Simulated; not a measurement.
# KTe seen along its three axes

KTe, hexagonal, space group P6₃/mmc (No. 194), with a = 5.605 Å and c = 12.374 Å. The picture shows the structure after relaxing cell and atoms with r²SCAN.

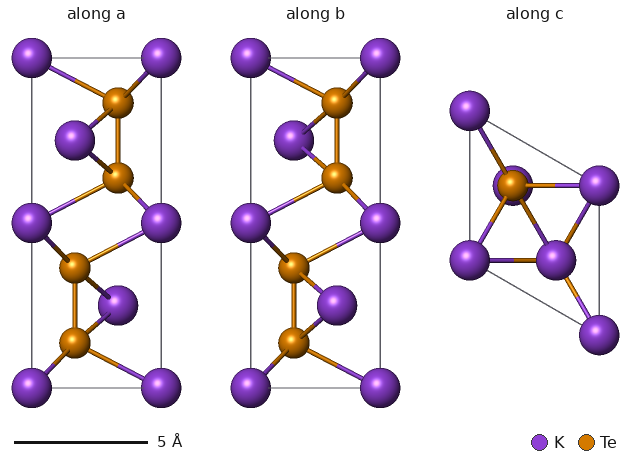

Down c the outline of the cell is a rhombus with angles of 60° and 120°, 5.60 Å on a side. The other two views show the cell's height c = 12.37 Å.

Atoms that lie behind one another merge in such a view: the 18 balls drawn show at 12 places down a, 12 places down b and 6 places down c.

Whether KTe takes this structure at room conditions isn't tested here.

Measured cost: 27 s on 4 threads of Arm Neoverse V2, shared host (cell relaxation, r2SCAN, KTe, 8 atoms, k-mesh 6×6×3, cutoff 500 eV).
